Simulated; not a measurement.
Molecular dynamics of C$_{3}$H$_{4}$BrNO (part 1 of 2)

C$_{3}$H$_{4}$BrNO, computed with UKS revPBE-d3bj/6-31G*.

The geometry comes from this level: PBE0-D4/def2-TZVP. Figures and captions count atoms from 1; the log counts them from 0 in places.

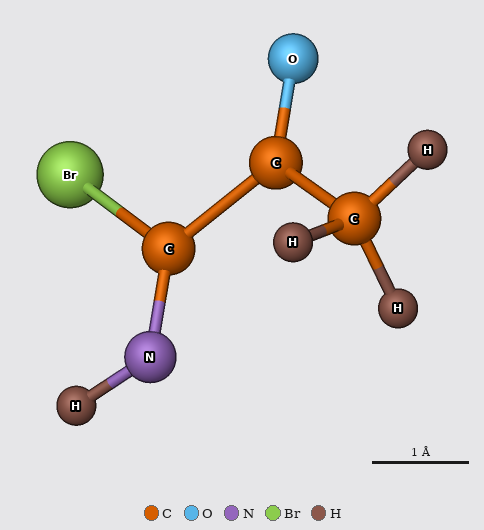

The structure as given in the input (ball-and-stick view, seen at a tilt). Bond lengths as drawn: Br–C 1.91 Å, C–C 1.50 to 1.53 Å, C–H 1.09 Å, C–N 1.25 Å, C–O 1.20 Å and H–N 1.02 Å.

Summary:

| quantity | value |
| --- | --- |
| outcome | finished |
| mean temperature over the second half | 551 K |
| trajectory | 50 steps, 50 fs |
| ensemble | nvt_nose_hoover |
| temperature in the input | 1000 K |
| time step | 1 fs |
| potential energy (last step) | −76743.1301 eV |
| mean-field energy (last step) | −76742.5268 eV |
| dispersion energy (last step) | −0.6033 eV |
| SCF solution under orbital rotations (last step) | stable |
| largest force (length of the vector) (last step) | 2.366 eV/Å |
| dipole moment (last step) | 2.35 D |
| hardware | 4 threads of Arm Neoverse V1, 23 GiB of memory available, shared host |
| wall time | 2.2 min (CPU time 8.5 min) |
| peak memory | 0.21 GiB |

Remarks:

So short a trajectory is not equilibrated. The mean temperature stays far from the 1000 K of the thermostat over the second half: the run isn't equilibrated.

The input:
```yaml
crystal:
  periodic: [false, false, false]
  atoms:
    - {symbol: C, position_ang: [0.693455, -0.845199, 0.933624]}
    - {symbol: C, position_ang: [-0.219980, -0.727947, -0.246035]}
    - {symbol: O, position_ang: [-0.710045, -1.662383, -0.814505]}
    - {symbol: C, position_ang: [-0.506719, 0.697880, -0.705831]}
    - {symbol: N, position_ang: [0.002966, 1.673117, -0.115507]}
    - {symbol: Br, position_ang: [-1.676943, 0.815299, -2.213630]}
    - {symbol: H, position_ang: [0.828065, -1.897547, 1.173829]}
    - {symbol: H, position_ang: [0.275979, -0.305347, 1.785931]}
    - {symbol: H, position_ang: [1.653330, -0.374071, 0.712773]}
    - {symbol: H, position_ang: [-0.257107, 2.574998, -0.507749]}
basis:
  gaussian: {orbitals: "6-31G*"}
magnetization: {spin_polarized: true, initial_magnetization: 0}
hamiltonian: {xc: {name: revPBE}, dispersion: d3bj}
md: {timestep: 1 fs, n_steps: 50, ensemble: nvt_nose_hoover, temperature: 1000, initial_velocities: maxwell_boltzmann, seed: 439}
```

Launch command:
```bash
dft run in.yaml --threads 4 --pin off --events-out ev --progress --plain --max-ram 10444MiB
```

The program's output:
```
Functional definition: revPBE
  name "revPBE"
  cite "Zhang & Yang, Phys. Rev. Lett. 80, 890 (1998) doi:10.1103/PhysRevLett.80.890"
  cite "Perdew, Burke & Ernzerhof, Phys. Rev. Lett. 77, 3865 (1996) doi:10.1103/PhysRevLett.77.3865"
  parameter kappa = 1.245
  parameter beta = 0.06672455060314922
  exchange = pbe_x(kappa = kappa, mu = beta*pi^2/3)
  correlation = pbe_c(beta = beta)
1334 factors; their error is unknown
mean field evaluation 1: about -76731.8618 eV, gradient 5.2e1 eV
mean field evaluation 2: about -76677.5555 eV, gradient 1.1e2 eV
mean field evaluation 4: about -76742.5798 eV, gradient 1.0e1 eV
mean field evaluation 8: about -76743.0663 eV, gradient 2.1e-1 eV
mean field evaluation 16: about -76742.9861 eV, gradient 2.4e-3 eV
mean field -76742.98609377 eV, -2820.2527206816 hartree, gradient 4.6e-5 eV, S^2 0.000000; 0 other end points of the search recorded, 0 dependent functions left out
the calculation of the forces begins
reference -76742.98612621 eV, -2820.2527218738 hartree; 36, 36 occupied and 82, 82 virtual orbitals, 1334 factors
md step     0: t =     0.00 fs  T =  1000.0 K  F+E_penalty+E_count = -76743.61617009 eV  E_kin = 1.034080 eV  conserved = -76742.58209010 eV  (35 SCF iters)
these checks for a lower state are left out or cut short: starts, cluster_reference, orbital_swaps, neighbouring_geometries, increment
1334 factors; their error is unknown
mean field -76742.92462683 eV, -2820.2504618133 hartree, gradient 1.3e-5 eV, S^2 0.000000; 0 other end points of the search recorded, 0 dependent functions left out
the calculation of the forces begins
reference -76742.92465917 eV, -2820.2504630017 hartree; 36, 36 occupied and 82, 82 virtual orbitals, 1334 factors
md step     1: t =     1.00 fs  T =   942.1 K  F+E_penalty+E_count = -76743.55157722 eV  E_kin = 0.974197 eV  conserved = -76742.57738162 eV  (37 SCF iters, 3 dispersion substeps)
[... from here on the SCF iterations and repeated set-up lines of each step are left out, up to the last step ...]
md step     2: t =     2.00 fs  T =   840.4 K  F+E_penalty+E_count = -76743.44355459 eV  E_kin = 0.869005 eV  conserved = -76742.57456419 eV  (35 SCF iters, 3 dispersion substeps)
md step     3: t =     3.00 fs  T =   733.4 K  F+E_penalty+E_count = -76743.33435005 eV  E_kin = 0.758351 eV  conserved = -76742.57605007 eV  (36 SCF iters, 3 dispersion substeps)
md step     4: t =     4.00 fs  T =   612.9 K  F+E_penalty+E_count = -76743.20945081 eV  E_kin = 0.633757 eV  conserved = -76742.57581344 eV  (36 SCF iters, 3 dispersion substeps)
md step     5: t =     5.00 fs  T =   485.5 K  F+E_penalty+E_count = -76743.07405690 eV  E_kin = 0.502062 eV  conserved = -76742.57221377 eV  (36 SCF iters, 3 dispersion substeps)
md step     6: t =     6.00 fs  T =   398.1 K  F+E_penalty+E_count = -76742.98026178 eV  E_kin = 0.411672 eV  conserved = -76742.56893483 eV  (38 SCF iters, 3 dispersion substeps)
md step     7: t =     7.00 fs  T =   395.5 K  F+E_penalty+E_count = -76742.97722547 eV  E_kin = 0.408992 eV  conserved = -76742.56874190 eV  (38 SCF iters, 3 dispersion substeps)
md step     8: t =     8.00 fs  T =   480.4 K  F+E_penalty+E_count = -76743.06776815 eV  E_kin = 0.496728 eV  conserved = -76742.57178428 eV  (36 SCF iters, 3 dispersion substeps)
md step     9: t =     9.00 fs  T =   609.5 K  F+E_penalty+E_count = -76743.20511879 eV  E_kin = 0.630272 eV  conserved = -76742.57594160 eV  (37 SCF iters, 3 dispersion substeps)
md step    10: t =    10.00 fs  T =   725.5 K  F+E_penalty+E_count = -76743.32655931 eV  E_kin = 0.750245 eV  conserved = -76742.57789328 eV  (38 SCF iters, 3 dispersion substeps)
md step    11: t =    11.00 fs  T =   799.9 K  F+E_penalty+E_count = -76743.40192263 eV  E_kin = 0.827140 eV  conserved = -76742.57695778 eV  (38 SCF iters, 3 dispersion substeps)
md step    12: t =    12.00 fs  T =   838.6 K  F+E_penalty+E_count = -76743.44095532 eV  E_kin = 0.867141 eV  conserved = -76742.57666616 eV  (37 SCF iters, 3 dispersion substeps)
md step    13: t =    13.00 fs  T =   842.7 K  F+E_penalty+E_count = -76743.44594898 eV  E_kin = 0.871409 eV  conserved = -76742.57811467 eV  (37 SCF iters, 3 dispersion substeps)
md step    14: t =    14.00 fs  T =   795.7 K  F+E_penalty+E_count = -76743.39687976 eV  E_kin = 0.822828 eV  conserved = -76742.57835936 eV  (37 SCF iters, 3 dispersion substeps)
md step    15: t =    15.00 fs  T =   696.7 K  F+E_penalty+E_count = -76743.29135617 eV  E_kin = 0.720485 eV  conserved = -76742.57588039 eV  (37 SCF iters, 3 dispersion substeps)
md step    16: t =    16.00 fs  T =   580.0 K  F+E_penalty+E_count = -76743.16653336 eV  E_kin = 0.599719 eV  conserved = -76742.57246350 eV  (37 SCF iters, 3 dispersion substeps)
md step    17: t =    17.00 fs  T =   492.4 K  F+E_penalty+E_count = -76743.07363598 eV  E_kin = 0.509161 eV  conserved = -76742.57070842 eV  (36 SCF iters, 3 dispersion substeps)
md step    18: t =    18.00 fs  T =   458.9 K  F+E_penalty+E_count = -76743.03921446 eV  E_kin = 0.474518 eV  conserved = -76742.57149947 eV  (37 SCF iters, 3 dispersion substeps)
md step    19: t =    19.00 fs  T =   469.8 K  F+E_penalty+E_count = -76743.05173435 eV  E_kin = 0.485761 eV  conserved = -76742.57338518 eV  (37 SCF iters, 3 dispersion substeps)
md step    20: t =    20.00 fs  T =   501.3 K  F+E_penalty+E_count = -76743.08409059 eV  E_kin = 0.518358 eV  conserved = -76742.57383530 eV  (36 SCF iters, 3 dispersion substeps)
md step    21: t =    21.00 fs  T =   547.3 K  F+E_penalty+E_count = -76743.12981342 eV  E_kin = 0.565911 eV  conserved = -76742.57280696 eV  (37 SCF iters, 3 dispersion substeps)
md step    22: t =    22.00 fs  T =   617.8 K  F+E_penalty+E_count = -76743.20223346 eV  E_kin = 0.638816 eV  conserved = -76742.57326908 eV  (37 SCF iters, 3 dispersion substeps)
md step    23: t =    23.00 fs  T =   704.1 K  F+E_penalty+E_count = -76743.29341911 eV  E_kin = 0.728137 eV  conserved = -76742.57626326 eV  (37 SCF iters, 3 dispersion substeps)
md step    24: t =    24.00 fs  T =   765.4 K  F+E_penalty+E_count = -76743.35893058 eV  E_kin = 0.791441 eV  conserved = -76742.57977352 eV  (36 SCF iters, 3 dispersion substeps)
md step    25: t =    25.00 fs  T =   756.9 K  F+E_penalty+E_count = -76743.34940647 eV  E_kin = 0.782712 eV  conserved = -76742.58036811 eV  (37 SCF iters, 3 dispersion substeps)
md step    26: t =    26.00 fs  T =   673.6 K  F+E_penalty+E_count = -76743.25894537 eV  E_kin = 0.696603 eV  conserved = -76742.57736281 eV  (36 SCF iters, 3 dispersion substeps)
md step    27: t =    27.00 fs  T =   556.2 K  F+E_penalty+E_count = -76743.13287805 eV  E_kin = 0.575169 eV  conserved = -76742.57393184 eV  (35 SCF iters, 3 dispersion substeps)
md step    28: t =    28.00 fs  T =   452.2 K  F+E_penalty+E_count = -76743.02300066 eV  E_kin = 0.467604 eV  conserved = -76742.57265293 eV  (36 SCF iters, 3 dispersion substeps)
md step    29: t =    29.00 fs  T =   382.7 K  F+E_penalty+E_count = -76742.95050107 eV  E_kin = 0.395789 eV  conserved = -76742.57287415 eV  (37 SCF iters, 3 dispersion substeps)
md step    30: t =    30.00 fs  T =   349.1 K  F+E_penalty+E_count = -76742.91478818 eV  E_kin = 0.361011 eV  conserved = -76742.57278186 eV  (36 SCF iters, 3 dispersion substeps)
md step    31: t =    31.00 fs  T =   352.3 K  F+E_penalty+E_count = -76742.91757987 eV  E_kin = 0.364355 eV  conserved = -76742.57308685 eV  (36 SCF iters, 3 dispersion substeps)
md step    32: t =    32.00 fs  T =   390.1 K  F+E_penalty+E_count = -76742.95624078 eV  E_kin = 0.403437 eV  conserved = -76742.57362643 eV  (36 SCF iters, 3 dispersion substeps)
md step    33: t =    33.00 fs  T =   461.1 K  F+E_penalty+E_count = -76743.02743231 eV  E_kin = 0.476844 eV  conserved = -76742.57256840 eV  (36 SCF iters, 3 dispersion substeps)
md step    34: t =    34.00 fs  T =   573.3 K  F+E_penalty+E_count = -76743.14323386 eV  E_kin = 0.592876 eV  conserved = -76742.57380688 eV  (37 SCF iters, 3 dispersion substeps)
md step    35: t =    35.00 fs  T =   703.3 K  F+E_penalty+E_count = -76743.28083227 eV  E_kin = 0.727241 eV  conserved = -76742.57891424 eV  (37 SCF iters, 3 dispersion substeps)
md step    36: t =    36.00 fs  T =   785.5 K  F+E_penalty+E_count = -76743.36642152 eV  E_kin = 0.812284 eV  conserved = -76742.58169760 eV  (37 SCF iters, 3 dispersion substeps)
md step    37: t =    37.00 fs  T =   780.5 K  F+E_penalty+E_count = -76743.35693534 eV  E_kin = 0.807099 eV  conserved = -76742.57979414 eV  (37 SCF iters, 3 dispersion substeps)
md step    38: t =    38.00 fs  T =   709.1 K  F+E_penalty+E_count = -76743.27718304 eV  E_kin = 0.733308 eV  conserved = -76742.57615505 eV  (37 SCF iters, 3 dispersion substeps)
md step    39: t =    39.00 fs  T =   622.8 K  F+E_penalty+E_count = -76743.18239911 eV  E_kin = 0.644032 eV  conserved = -76742.57277162 eV  (37 SCF iters, 3 dispersion substeps)
md step    40: t =    40.00 fs  T =   569.4 K  F+E_penalty+E_count = -76743.12395189 eV  E_kin = 0.588779 eV  conserved = -76742.57153097 eV  (36 SCF iters, 3 dispersion substeps)
md step    41: t =    41.00 fs  T =   560.4 K  F+E_penalty+E_count = -76743.11624110 eV  E_kin = 0.579488 eV  conserved = -76742.57501823 eV  (37 SCF iters, 3 dispersion substeps)
md step    42: t =    42.00 fs  T =   547.7 K  F+E_penalty+E_count = -76743.10595533 eV  E_kin = 0.566348 eV  conserved = -76742.57980096 eV  (37 SCF iters, 3 dispersion substeps)
md step    43: t =    43.00 fs  T =   474.6 K  F+E_penalty+E_count = -76743.02692137 eV  E_kin = 0.490774 eV  conserved = -76742.57817388 eV  (37 SCF iters, 3 dispersion substeps)
md step    44: t =    44.00 fs  T =   371.1 K  F+E_penalty+E_count = -76742.90961331 eV  E_kin = 0.383719 eV  conserved = -76742.56948811 eV  (37 SCF iters, 3 dispersion substeps)
md step    45: t =    45.00 fs  T =   349.0 K  F+E_penalty+E_count = -76742.88129064 eV  E_kin = 0.360861 eV  conserved = -76742.56541040 eV  (37 SCF iters, 3 dispersion substeps)
md step    46: t =    46.00 fs  T =   455.1 K  F+E_penalty+E_count = -76742.99741525 eV  E_kin = 0.470570 eV  conserved = -76742.57343435 eV  (38 SCF iters, 3 dispersion substeps)
md step    47: t =    47.00 fs  T =   591.7 K  F+E_penalty+E_count = -76743.14487968 eV  E_kin = 0.611890 eV  conserved = -76742.58173915 eV  (36 SCF iters, 3 dispersion substeps)
md step    48: t =    48.00 fs  T =   648.1 K  F+E_penalty+E_count = -76743.19996282 eV  E_kin = 0.670152 eV  conserved = -76742.58118164 eV  (38 SCF iters, 3 dispersion substeps)
md step    49: t =    49.00 fs  T =   623.1 K  F+E_penalty+E_count = -76743.16541575 eV  E_kin = 0.644344 eV  conserved = -76742.57518564 eV  (36 SCF iters, 3 dispersion substeps)
these checks for a lower state are left out or cut short: starts, cluster_reference, orbital_swaps, neighbouring_geometries, increment
1334 factors; their error is unknown
mean field evaluation 416: about -76742.5268 eV, gradient 1.7e-5 eV
mean field -76742.52675447 eV, -2820.2358402737 hartree, gradient 1.7e-5 eV, S^2 0.000000; 0 other end points of the search recorded, 0 dependent functions left out
the calculation of the forces begins
reference -76742.52678747 eV, -2820.2358414864 hartree; 36, 36 occupied and 82, 82 virtual orbitals, 1334 factors
1334 factors; their error is unknown
mean field -76742.52675447 eV, -2820.2358402737 hartree, gradient 2.7e-5 eV, S^2 0.000000; 1 other end points of the search recorded, 0 dependent functions left out
the calculation of the forces begins
reference -76742.52678747 eV, -2820.2358414864 hartree; 36, 36 occupied and 82, 82 virtual orbitals, 1334 factors
md step    50: t =    50.00 fs  T =   595.8 K  F+E_penalty+E_count = -76743.13003004 eV  E_kin = 0.616156 eV  conserved = -76742.57067665 eV  (37 SCF iters, 3 dispersion substeps)
```

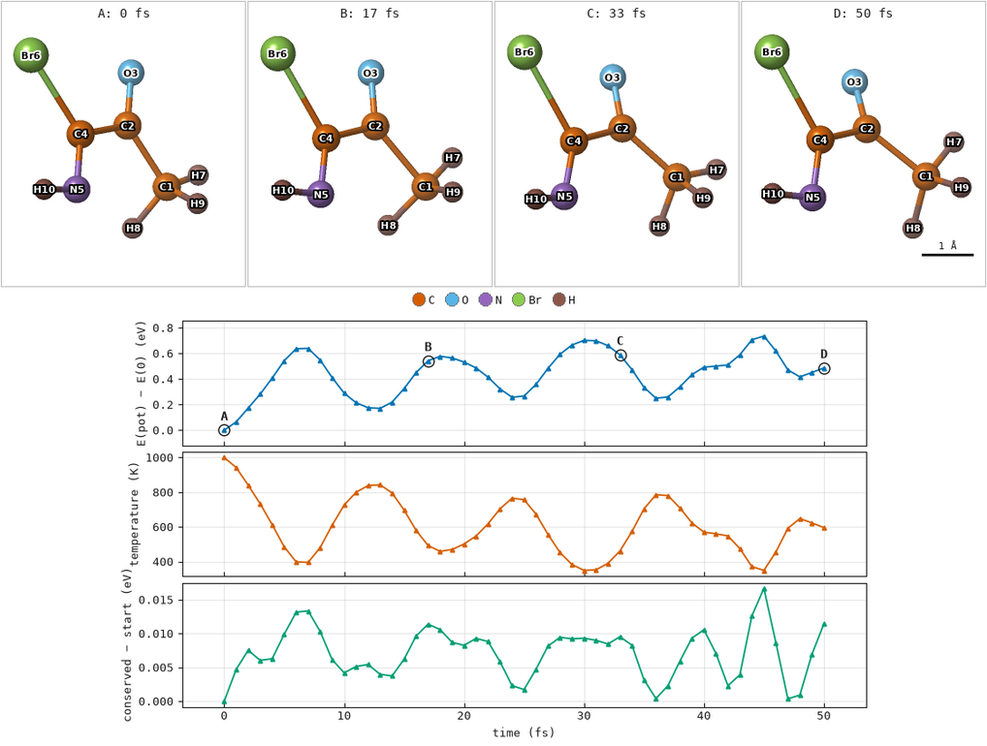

Frames of the molecular dynamics (ball-and-stick, seen at a tilt) above the curves, on which the letters mark them. The trajectory kept here has 51 frames over 50 fs. The temperature starts at 1000 K, ranges from 349 to 1000 K and averages 551 K over the second half. The potential energy ends 0.486 eV above its first value. The conserved quantity stays within 0.017 eV. After an unweighted best fit of the last frame on the first, the root-mean-square displacement is 0.31 Å.

```
Total energy: -76743.13006304 eV, -2820.2580114548 hartree
Atom 0 at     0.993740    -0.969904     0.717352 Å, force     0.826734    -0.797495     0.861534 eV/Å
Atom 1 at    -0.218766    -0.678654    -0.169659 Å, force    -0.536294    -0.173270    -0.253948 eV/Å
Atom 2 at    -0.973413    -1.580286    -0.550840 Å, force     0.663322     0.518160     0.399503 eV/Å
Atom 3 at    -0.529783     0.752309    -0.578847 Å, force     0.324253     0.483686     0.117887 eV/Å
Atom 4 at    -0.152150     1.763404     0.120657 Å, force    -0.448351    -2.022327    -0.516677 eV/Å
Atom 5 at    -1.647808     0.796513    -2.298040 Å, force     0.410937     0.220755     0.849308 eV/Å
Atom 6 at     1.023637    -2.082898     0.494026 Å, force     0.577661     0.779828     0.818436 eV/Å
Atom 7 at     0.822696    -0.799182     1.887062 Å, force     0.182771    -0.173983    -2.352263 eV/Å
Atom 8 at     2.010863    -0.493069     0.401981 Å, force    -1.766432    -0.418010     0.419779 eV/Å
Atom 9 at    -0.648538     2.554696    -0.239810 Å, force    -0.234602     1.582656    -0.343560 eV/Å
Dipole moment:     0.342372     0.205082     0.283548 e Å
```

Trajectory as extended XYZ (Å, eV, eV/Å), 20 of the 51 frames kept, from step=0 to step=50:
```
10
Properties=species:S:1:pos:R:3:forces:R:3 step=0 time_fs=0.0 energy=-76743.61617 temperature=1000.0
C     0.6935   -0.8452    0.9336    0.1491   0.0219   0.1905
C    -0.2200   -0.7279   -0.2460    0.4911   1.1278   0.5585
O    -0.7100   -1.6624   -0.8145   -0.8716  -1.7732  -1.0043
C    -0.5067    0.6979   -0.7058   -0.2409  -0.7710  -0.2587
N     0.0030    1.6731   -0.1155    0.8619   0.9168   1.0443
Br   -1.6769    0.8153   -2.2136   -0.5726   0.0225  -0.7359
H     0.8281   -1.8975    1.1738    0.0668  -0.3643   0.1091
H     0.2760   -0.3053    1.7859   -0.1171   0.1757   0.3187
H     1.6533   -0.3741    0.7128    0.3483   0.1528  -0.0439
H    -0.2571    2.5750   -0.5077   -0.1150   0.4909  -0.1782
```
